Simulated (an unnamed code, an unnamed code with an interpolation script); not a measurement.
**From a coarse GW mesh to bands everywhere: Na2WO4 (Fd-3m)**

Wanted: quasiparticle gap and band widths of Na2WO4 (Fd-3m) over the whole zone.

Calculated with the unnamed code; PBEsol, Wannier functions and G0W0, plane waves, PAW.

### Step 1. Set-up

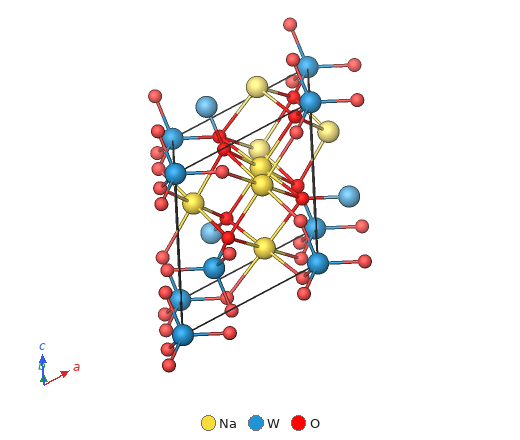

Start, viewed slightly off an axis; sodium yellow, tungsten blue, oxygen red. Some periodic images of atoms are drawn too.

Structure file:

```cif
data_structure
_symmetry_space_group_name_H-M 'P 1'
_symmetry_Int_Tables_number 1
_cell_length_a 6.4557
_cell_length_b 6.4557
_cell_length_c 6.4557
_cell_angle_alpha 60.000
_cell_angle_beta 60.000
_cell_angle_gamma 60.000
_cell_volume 190.25
loop_
_atom_site_label
_atom_site_type_symbol
_atom_site_fract_x
_atom_site_fract_y
_atom_site_fract_z
_atom_site_occupancy
Na1 Na 0.62500 0.62500 0.62500 1
Na2 Na 0.12500 0.62500 0.62500 1
Na3 Na 0.62500 0.62500 0.12500 1
Na4 Na 0.62500 0.12500 0.62500 1
W5 W 0.00000 0.00000 0.00000 1
W6 W 0.25000 0.25000 0.25000 1
O7 O 0.88725 0.88725 0.88725 1
O8 O 0.91174 0.36275 0.36275 1
O9 O 0.88725 0.88725 0.33826 1
O10 O 0.36275 0.91174 0.36275 1
O11 O 0.33826 0.88725 0.88725 1
O12 O 0.36275 0.36275 0.36275 1
O13 O 0.88725 0.33826 0.88725 1
O14 O 0.36275 0.36275 0.91174 1
```

The cell and positions come from the Crystallography Open Database and are kept as given unless a step says otherwise. Spin-orbit coupling is left out unless a step names it.

### Step 2. PBEsol bands

Levels along a band path, at the cheap level, show where the edges lie and whether the meshes to come will hold them.

This step: DFT, PBEsol, plane waves, PAW; PAW set soft_1.

Contents of input.yaml:

```yaml
crystal:
  lattice:
    - [0.0, 4.56487, 4.56487]
    - [4.56487, 0.0, 4.56487]
    - [4.56487, 4.56487, 0.0]
  atoms:
    - { symbol: Na, position: [0.625, 0.625, 0.625] }
    - { symbol: Na, position: [0.125, 0.625, 0.625] }
    - { symbol: Na, position: [0.625, 0.625, 0.125] }
    - { symbol: Na, position: [0.625, 0.125, 0.625] }
    - { symbol: W, position: [0.0, 0.0, 0.0] }
    - { symbol: W, position: [0.25, 0.25, 0.25] }
    - { symbol: O, position: [0.887246, 0.887246, 0.887246] }
    - { symbol: O, position: [0.911738, 0.362754, 0.362754] }
    - { symbol: O, position: [0.887246, 0.887246, 0.338262] }
    - { symbol: O, position: [0.362754, 0.911738, 0.362754] }
    - { symbol: O, position: [0.338262, 0.887246, 0.887246] }
    - { symbol: O, position: [0.362754, 0.362754, 0.362754] }
    - { symbol: O, position: [0.887246, 0.338262, 0.887246] }
    - { symbol: O, position: [0.362754, 0.362754, 0.911738] }
kpoints:
  mp_grid: { grid: [4, 4, 4] }
  band_path:
    path:
      - [[0.0, 0.0, 0.0], [0.5, 0.0, 0.5], [0.625, 0.25, 0.625]]
      - [[0.375, 0.375, 0.75], [0.0, 0.0, 0.0], [0.5, 0.5, 0.5], [0.5, 0.25, 0.75], [0.5, 0.0, 0.5]]
    npoints: 10
hamiltonian:
  xc: pbesol
  pseudopotentials: { kind: paw, paw: { folder: soft_1 }, xc_functional: pbe }
scf:
  occupations: { method: fermi_dirac, width: 0.02 }
  n_extra_bands: 101
output:
  eigenvalues: true
  forces: true
  stress: true
  fatbands: true
  write_density: true
  write_potential: true
  elf: true
  volumetric_format: npy
```

Launch:

```console
$ dft run input.yaml --threads 2 --pin off --max-ram 92160MiB --backend cuda --events-out ev --progress --plain --runs-dir out --devices 1 --max-vram 13GiB
```

Numbers of over 12 decimals in the logs are rounded to 6 here.

The log of the run:

```text
scf.n_extra_bands = 101 over 56 filled bands (N_el = 112.0): the run solves 157 bands
GPUs: using 1 of 1 available (devices: 1).
Engine: dft, x86_64-unknown-linux-gnu
Pseudopotentials: kind: paw
Pseudopotential: Na, paw, valence charge 9, recommended cutoff 420 eV (normal), soft_1/Na.paw
Pseudopotential: W, paw, valence charge 14, recommended cutoff 420 eV (normal), soft_1/W.paw
Pseudopotential: O, paw, valence charge 6, recommended cutoff 420 eV (normal), soft_1/O.paw
Functional definition: PBEsol
  exchange = pbesol_x
  correlation = pbesol_c
device memory: the entry about to start is reckoned to put 4.5 GiB on a device that reports 55.1 GiB free (of which the cap on the GPU budget leaves the run 13.0 GiB)
GPU FFT provider: cuFFT
GPU libraries: cuBLAS 13.8.2, cuFFT 12.4.0, cuSOLVER 12.3.4
Crystal: 14 atoms, lattice volume = 190.246 Å³
Basis set: ecut = 420 eV, 3719 PW (Γ), exchange–correlation on 90×90×90 points (8 copies of the dense FFT grid, shifted against one another)
Bands: 157, of which v1, the nominal top of the filled ones, is band 56 counted from 1 (55 counted from 0)
Symmetry: 48 space group operations
Space group: Fd-3m (ITA 227), of the structure as read, at distance tolerance 5.8e-5 Å
k-points: 8 of 64
Non-local potential: Na, projectors of the file, l = 0: 3, l = 1: 2, l = 2: 1
Non-local potential: W, projectors of the file, l = 0: 3, l = 1: 2, l = 2: 2, l = 3: 1
Non-local potential: O, projectors of the file, l = 0: 2, l = 1: 2, l = 2: 1
PAW form: soft (Blöchl's): semilocal exchange-correlation on the pseudo side does not see the compensation charge
PAW frozen core: Na, regenerated for the run's functional, and the local potential with it (the file was generated under x = pbe(κ = 0.804, μ = 0.219515), c = pbe(β = 0.066725))
PAW frozen core: W, regenerated for the run's functional, and the local potential with it (the file was generated under x = pbe(κ = 0.804, μ = 0.219515), c = pbe(β = 0.066725))
PAW frozen core: O, regenerated for the run's functional, and the local potential with it (the file was generated under x = pbe(κ = 0.804, μ = 0.219515), c = pbe(β = 0.066725))
PAW one-centre angular grid: Na, 110 points (default); XC on 64 Gauss nodes
PAW one-centre angular grid: W, 590 points (default); XC on 64 Gauss nodes
PAW one-centre angular grid: O, 110 points (default); XC on 64 Gauss nodes
Initial density: superposition of atomic densities (chi_scale 0.1, normalization cell, long waves kept (reshape's long-wave potential 0.16 eV rms))
Initial wavefunctions: pseudopotential atomic-orbital guess
GPU buffer pool allocated for 91125 grid points (all kernels)
GPU transforms: local potential and band sums: pruned to the plane-wave sphere, on 45×45×45
Functional: x = pbesol(κ = 0.804, μ = 0.123457), c = pbesol(β = 0.046)
SCF iter   1: F=—  HF=-30925.295132 eV  |F-HF|=—  |Δ(HF+E_count)|=         —  Δρ=1.04e-1  dr2=3.34e1  ethr=3.10e-3  ⟨swp⟩=5.9  Hψ=5893  notcnv=0  defer=370
preconditioner: auto → Resta (q_TF=auto, 2.498 Å⁻¹)  ε∞=1.6  [insulator: Δε(μ)=4.744 eV  Ē_g=26.843 eV  σ=0.020 eV  W_gap=1.00  n_scr=58 (ndim 8)  ℏωp=21.5 eV  f_vac=0.000  D(μ)=0.00/eV (n_scr^D=0)  ε∞_Penn≈1.6]
SCF iter   2: F=—  HF=-30916.962329 eV  |F-HF|=—  |Δ(HF+E_count)|=    8.33e0  Δρ=4.49e-2  dr2=6.51e0  ethr=3.10e-3  ⟨swp⟩=2.0  Hψ=1891  notcnv=0  defer=743
SCF iter   3: F=—  HF=-30915.375288 eV  |F-HF|=—  |Δ(HF+E_count)|=    1.59e0  Δρ=7.10e-3  dr2=6.09e-2  ethr=3.10e-3  ⟨swp⟩=2.9  Hψ=954  notcnv=0  defer=743
SCF iter   4: F=—  HF=-30915.382449 eV  |F-HF|=—  |Δ(HF+E_count)|=   7.16e-3  Δρ=1.79e-3  dr2=4.89e-3  ethr=5.44e-5  ⟨swp⟩=2.2  Hψ=1517  notcnv=0  defer=743
SCF iter   5: F=—  HF=-30915.384973 eV  |F-HF|=—  |Δ(HF+E_count)|=   2.52e-3  Δρ=2.98e-4  dr2=1.75e-4  ethr=4.36e-6  ⟨swp⟩=2.0  Hψ=757  notcnv=0  defer=743
SCF iter   6: F=—  HF=-30915.384488 eV  |F-HF|=—  |Δ(HF+E_count)|=   4.85e-4  Δρ=6.07e-5  dr2=1.07e-5  ethr=1.56e-7  ⟨swp⟩=2.0  Hψ=832  notcnv=0  defer=743
SCF iter   7: F=—  HF=-30915.385083 eV  |F-HF|=—  |Δ(HF+E_count)|=   5.95e-4  Δρ=1.09e-5  dr2=1.07e-7  ethr=9.52e-9  ⟨swp⟩=2.0  Hψ=865  notcnv=0  defer=743
SCF iter   8: F=-30915.385083 eV  HF=-30915.385083 eV  |F-HF|=5.82e-10  |Δ(HF+E_count)|=   8.12e-8  Δρ=1.32e-6  dr2=3.10e-9  ethr=8.93e-11  ⟨swp⟩=17.6  Hψ=10900  notcnv=0
SCF 1 converged in 8 iterations: F = -30915.385083 eV  dr2 = 3.10e-9
[...]
device memory: the entry about to start is reckoned to put 3.4 GiB on a device that reports 55.0 GiB free (of which the cap on the GPU budget leaves the run 13.0 GiB)
NSCF: frozen V_eff on 62 k-points
SCF converged after 8 iterations
Free energy (F): -30915.385083 eV
Harris-Foulkes:  -30915.385083 eV  (|F-HF|=5.82e-10)
Internal energy: -30915.385083 eV  (E = F + TS)
E sigma→0 (E₀):  -30915.385083 eV
Fermi energy:    6.697485 eV
--- Per-component energies (eV) ---
  E_band       = -1471.733430
  E_kinetic    = 2631.665458
  E_local      = -10578.366310  (includes V_loc(G=0)·N_el)
  E_nonlocal   = 1493.275554
  E_hartree    = 3707.568454
  E_xc         = -1238.663584
  E_vxc        = -1369.749962  (∫ρ·V_xc dr)
  E_paw        = -19290.690014  (= ΣΔE_a)
  E_vpaw       = -1063.704326  (= ΣTr[D̂ρ^β])
  E_aug_tail   = 0.006821  (compensation charges beyond the density's cutoff)
  E_ewald      = -7641.126257
  E_core_change = 0.944794  (= ΣΔE_core)
  E_smearing   = -0.000000  (= −TS)
  E_closure    = 0.000000  (closes the sum)
  Σ components = -30915.385083   (vs F -30915.385083, Δ=0.00e0)
--- Forces (eV/Å), atoms counted from 1 ---
  atom   1  Na     0.00000000    -0.00000000     0.00000000
  atom   2  Na     0.00000000    -0.00000000    -0.00000000
  atom   3  Na     0.00000000     0.00000000     0.00000000
  atom   4  Na     0.00000000     0.00000000     0.00000000
  atom   5  W      0.00000000     0.00000000     0.00000000
  atom   6  W      0.00000000    -0.00000000     0.00000000
  atom   7  O     -0.13865611    -0.13865611    -0.13865611
  atom   8  O      0.13865611    -0.13865611    -0.13865611
  atom   9  O      0.13865611     0.13865611    -0.13865611
  atom  10  O     -0.13865611     0.13865611    -0.13865611
  atom  11  O     -0.13865611     0.13865611     0.13865611
  atom  12  O      0.13865611     0.13865611     0.13865611
  atom  13  O      0.13865611    -0.13865611     0.13865611
  atom  14  O     -0.13865611    -0.13865611     0.13865611
  max |Σ_I F_I| component: 1.39e-16 eV/Å
--- Stress (GPa, compression-positive) ---
        0.457731      -0.000000       0.000000
       -0.000000       0.457731       0.000000
        0.000000       0.000000       0.457731
  P = ⅓ Tr σ = 0.4577 GPa (4.577 kbar)
--- Band table (eV; the first three rows and the last of 8) ---
  k-point 0: bands = [... 52 lower, 4.0700, 4.1994, 4.1994, 4.1994, 9.1640, 9.5197, 9.5197, 9.6639, ... 97 higher]
  k-point 1: bands = [... 52 lower, 4.0080, 4.1356, 4.1356, 4.1522, 9.5485, 9.5485, 9.7074, 9.7118, ... 97 higher]
  k-point 2: bands = [... 52 lower, 4.0232, 4.0559, 4.0559, 4.0873, 9.5752, 9.5752, 9.7608, 9.7608, ... 97 higher]
  k-point 7: bands = [... 52 lower, 3.9648, 3.9648, 3.9692, 3.9692, 9.5521, 9.5521, 9.7639, 9.7639, ... 97 higher]
```

Elapsed: 15 s, on 1 × NVIDIA H100 80GB HBM3 (shared by 6 runs) with 2 threads of AMD EPYC 7R13 (Zen 3), shared host; peak memory 1.1 GiB.

Reading the cycles: dr2 is the Hartree energy of the density residual (eV), the measure of convergence; HF is the Harris–Foulkes estimate of the energy, which meets the free energy F at convergence.

This step gave:

| Quantity | Value |
| --- | --- |
| pressure | 0.4577 GPa |
| filled bands | 56 |
| gap | 4.965 eV |
| valence top at | Γ |
| conduction bottom at | Γ |
| least direct gap | 4.965 eV |

The gap is direct, at Γ.

The electronic bands at the labelled points (eV, zero at the top of the highest nominally filled band):

```csv
point,band 53,band 54,band 55,band 56,band 57,band 58,band 59,band 60
Γ,-0.13,0.00,0.00,0.00,4.96,5.32,5.32,5.46
X,-0.29,-0.29,-0.10,-0.10,5.32,5.32,5.64,5.64
U,-0.29,-0.25,-0.20,-0.13,5.35,5.35,5.53,5.61
jump to K,-0.29,-0.25,-0.20,-0.13,5.35,5.35,5.53,5.61
Γ,-0.13,0.00,0.00,0.00,4.96,5.32,5.32,5.46
L,-0.18,-0.14,-0.14,-0.11,5.38,5.38,5.56,5.56
W,-0.23,-0.23,-0.23,-0.23,5.35,5.35,5.56,5.56
X,-0.29,-0.29,-0.10,-0.10,5.32,5.32,5.64,5.64
```

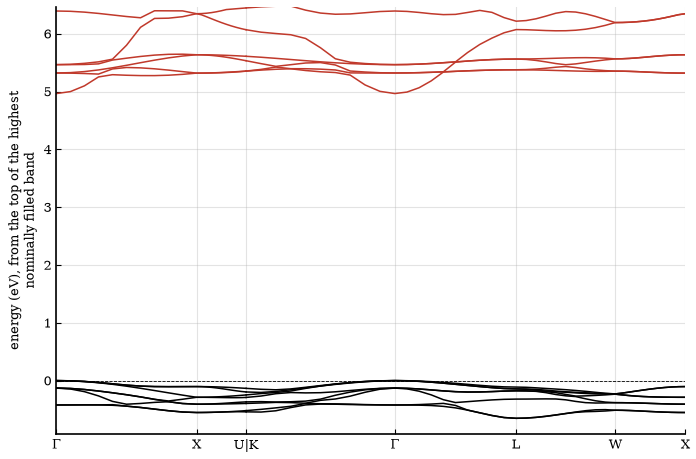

Electronic bands along the path; lines of filled and empty bands in two colours.

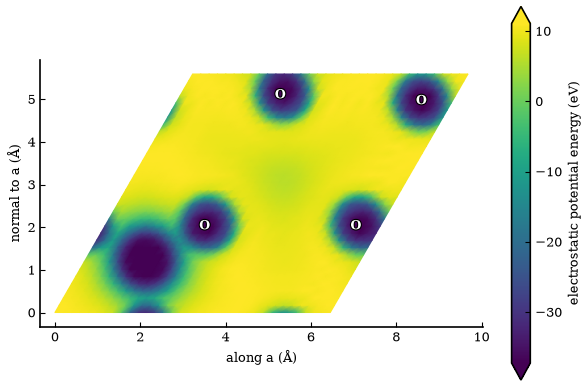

Electrostatic potential energy in the ac plane at fractional y = 0.338, with atoms of O within 0.2 Å of it. With pseudopotentials it is smooth inside the atoms' cores, unlike the true potential.

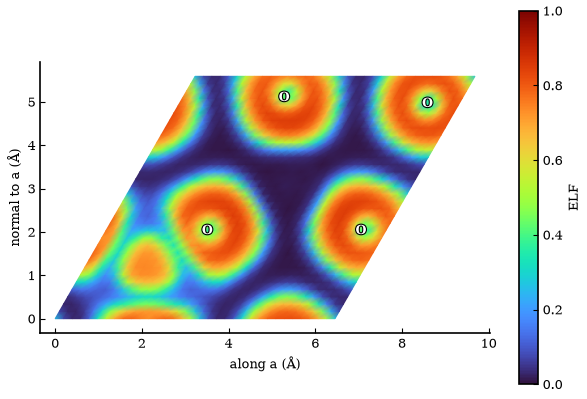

ELF in the ac plane at fractional y = 0.338, with atoms of O within 0.2 Å of it. It is the smooth field of the valence electrons, not physical close to the nuclei.

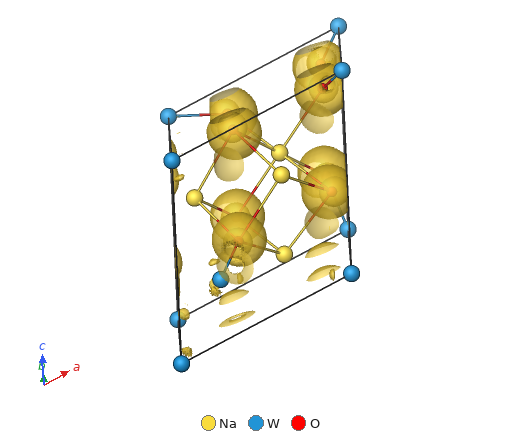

Surface of ELF = 0.77. Bonds to atoms that aren't drawn are left out.

### Step 3. Wannier functions (Na:3s O:2p W:6s W:5d) on 8×8×8

Localised functions give a small Hamiltonian that interpolates between mesh points at no cost.

This step: maximally localised Wannier functions, PBEsol, plane waves, PAW; PAW set soft_1.

input.yaml, the sections that differ from step 2:

```yaml
kpoints:
  mp_grid: { grid: [4, 4, 4] }
scf:
  occupations: { method: fixed }
  n_extra_bands: 101
output:
  wannier:
    kmesh: [8, 8, 8]
    projections:
      - { species: Na, l: s, shell: 3 }
      - { species: O, l: p, shell: 2 }
      - { species: W, l: s, shell: 6 }
      - { species: W, l: d, shell: 5 }
    minimise: true
    write_hr: true
    seedname: w
    conv_tol: 1.0e-06
    max_iter: 20000
    stability_check: false
    disentanglement:
      window: [0.27, 20.3]
      frozen_window: [0.27, 12.76]
      conv_tol: 1.0e-08
# crystal, hamiltonian: as in step 2
```

The log of the run:

```text
[...]
GPUs: using 1 of 1 available (devices: 1).
[...]
GPU FFT provider: cuFFT
GPU libraries: cuBLAS 13.8.2, cuFFT 12.4.0, cuSOLVER 12.3.4
Crystal: 14 atoms, lattice volume = 190.246 Å³
Basis set: ecut = 420 eV, 3719 PW (Γ)
Bands: 157, of which v1, the nominal top of the filled ones, is band 56 counted from 1 (55 counted from 0)
Symmetry: 48 space group operations
[...]
k-points: 8 of 64
[...]
GPU buffer pool allocated for 91125 grid points (all kernels)
[...]
SCF iter   1: F=—  HF=-30925.296766 eV  |F-HF|=—  |Δ(HF+E_count)|=         —  Δρ=1.04e-1  dr2=3.34e1  ethr=3.10e-3  ⟨swp⟩=4.2  Hψ=4399  notcnv=0  defer=752
[...]
SCF iter   9: F=-30915.385220 eV  HF=-30915.385220 eV  |F-HF|=3.20e-9  |Δ(HF+E_count)|=   9.59e-9  Δρ=5.21e-6  dr2=3.37e-8  ethr=8.93e-11  ⟨swp⟩=12.0  Hψ=9587  notcnv=0
SCF 1 converged in 9 iterations: F = -30915.385220 eV  dr2 = 3.37e-8
[...]
NSCF: frozen V_eff on 8 k-points
the band table was solved once the SCF had ended and its energy, with any forces and stress, was formed, with the checks that follow a solve (4182 applications of the Hamiltonian). They found nothing against the state; the energy, forces and stress were not computed again (output.eigenvalues in the input reference)
[...]
the Wannier pass solved 32 of the 512 points of its mesh, and has the states at the others by symmetry: states obtained by the crystal's operations at points that were solved too leave a residual of 4.63e-13 eV (read by the count's bands and the next), within 5.56e-6 eV
SCF converged after 9 iterations
Free energy (F): -30915.385220 eV
[...]
Internal energy: -30915.385220 eV  (E = F + TS)
E sigma→0 (E₀):  -30915.385220 eV
Fermi energy:    4.199372 eV
[...]
--- Band table (eV; the first three rows and the last of 8) ---
  k-point 0: bands = [... 52 lower, 4.0699, 4.1994, 4.1994, 4.1994, 9.1640, 9.5197, 9.5197, 9.6639, ... 97 higher]
  k-point 1: bands = [... 52 lower, 4.0080, 4.1356, 4.1356, 4.1522, 9.5485, 9.5485, 9.7074, 9.7118, ... 97 higher]
  k-point 2: bands = [... 52 lower, 4.0232, 4.0558, 4.0558, 4.0873, 9.5752, 9.5752, 9.7608, 9.7608, ... 97 higher]
  k-point 7: bands = [... 52 lower, 3.9648, 3.9648, 3.9692, 3.9692, 9.5521, 9.5521, 9.7639, 9.7639, ... 97 higher]
Wannier search: line search 1 of at most 20000: gauge-dependent spread (as the search counts it) 9.4010238 Å², largest recent change 1.9e0 Å² against conv_tol 1.0e-6 Å², 0 stops escaped
```

It took 49 s on 1 × NVIDIA H100 80GB HBM3 (shared by 6 runs) with 2 threads; peak memory 2.9 GiB; 55 s of CPU time.

w.win, one line in 2:

```text
! dft wannier90 interface
! states of the run's bands (counted from 1): 1-86
num_wann  = 40
conv_tol = 1e-6
dis_win_min = 0.27
dis_froz_min = 0.27
dis_num_iter = 10000
guiding_centres = true

Ang
                  4.56487                      0.0                  4.56487
end unit_cell_cart
begin atoms_frac
Na                     0.125                    0.625                    0.625
Na                     0.625                    0.125                    0.625
W                       0.25                     0.25                     0.25
O                   0.911738                 0.362754                 0.362754
O                   0.362754                 0.911738                 0.362754
O                   0.362754                 0.362754                 0.362754
O                   0.362754                 0.362754                 0.911738
```

Numbers from this step:

```yaml
gauge_invariant_spread: 54.62 Å²
diagonal_spread: 0.02745 Å²
off_diagonal_spread: 6.532 Å²
total_spread: 61.18 Å²
least_projectability: 0.3049
localisation_steps: 82
disentanglement_steps: 512
r_m_s_interpolation_error: 0.001702 eV
r_m_s_error_near_the_gap: 0.002094 eV
```

Near the gap the model misses directly solved bands by 2.1 meV r.m.s. and by 41 meV at most in the window tested. This tests the starting bands, not the corrections carried with them.

Wannier functions, by row:

```csv
function,x (Å),y (Å),z (Å),spread (Å²),nearest atom,distance (Å)
1,5.706,5.706,5.706,4.134,Na1,0
2,5.706,3.424,3.424,4.134,Na2,0
3,3.424,3.424,5.706,4.134,Na3,0
4,3.424,5.706,3.424,4.134,Na4,0
5,8.113,8.113,8.05,0.773,O7,0.053
6,8.05,8.113,8.113,0.773,O7,0.053
7,8.113,8.05,8.113,0.773,O7,0.053
8,3.299,5.831,5.768,0.773,O8,0.053
9,3.362,5.831,5.831,0.773,O8,0.053
10,3.299,5.768,5.831,0.773,O8,0.053
11,5.581,5.581,8.05,0.773,O9,0.053
12,5.644,5.581,8.113,0.773,O9,0.053
13,5.581,5.644,8.113,0.773,O9,0.053
14,5.831,3.299,5.768,0.773,O10,0.053
15,5.768,3.299,5.831,0.773,O10,0.053
16,5.831,3.362,5.831,0.773,O10,0.053
17,8.113,5.581,5.644,0.773,O11,0.053
18,8.05,5.581,5.581,0.773,O11,0.053
19,8.113,5.644,5.581,0.773,O11,0.053
20,3.299,3.299,3.362,0.773,O12,0.053
21,3.362,3.299,3.299,0.773,O12,0.053
22,3.299,3.362,3.299,0.773,O12,0.053
23,5.581,8.113,5.644,0.773,O13,0.053
24,5.644,8.113,5.581,0.773,O13,0.053
25,5.581,8.05,5.581,0.773,O13,0.053
26,5.831,5.831,3.362,0.773,O14,0.053
27,5.768,5.831,3.299,0.773,O14,0.053
28,5.831,5.768,3.299,0.773,O14,0.053
29,0,0,0,5.014,W5,0
30,2.282,2.282,2.282,5.014,W6,0
31,0,0,0,1.162,W5,0
32,0,0,0,1.902,W5,0
33,0,0,0,1.902,W5,0
34,0,0,0,1.162,W5,0
35,0,0,0,1.902,W5,0
36,2.282,2.282,2.282,1.162,W6,0
37,2.282,2.282,2.282,1.902,W6,0
38,2.282,2.282,2.282,1.902,W6,0
39,2.282,2.282,2.282,1.162,W6,0
40,2.282,2.282,2.282,1.902,W6,0
```

Frozen up to 8.56 eV; above it the model need not follow the bands. The electronic bands at the labelled points (eV, zero at the valence-band top):

(Unchanged from step 2.)

The same for Kohn-Sham, solved directly:

(Unchanged from step 2.)

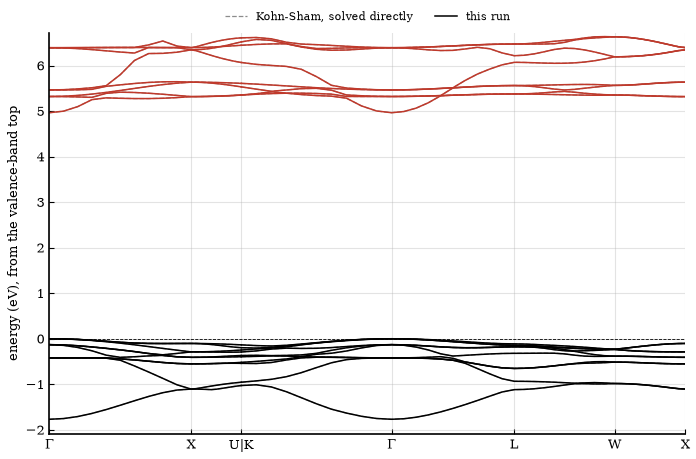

Electronic bands along the path; lines of filled and empty bands in two colours; dashed: Kohn-Sham, solved directly.

(Part 1 of 2 ends here.)

[Paths, hosts, dates, memory and timing lines, banners, echoed tables and standing remarks are left out of the program output.]

[Logs are printed without paths, hosts, clocks, repeated set-up lines and the standing remarks that a program may print on its own settings, such as how far it seeks lower states.]

[Runs of the session that timed out or met a known fault of the program may be left out.]

[Hosts, paths, dates, database ids (printed as entryN), source tags and the programs' standing remarks are cut or masked in the printed files.]
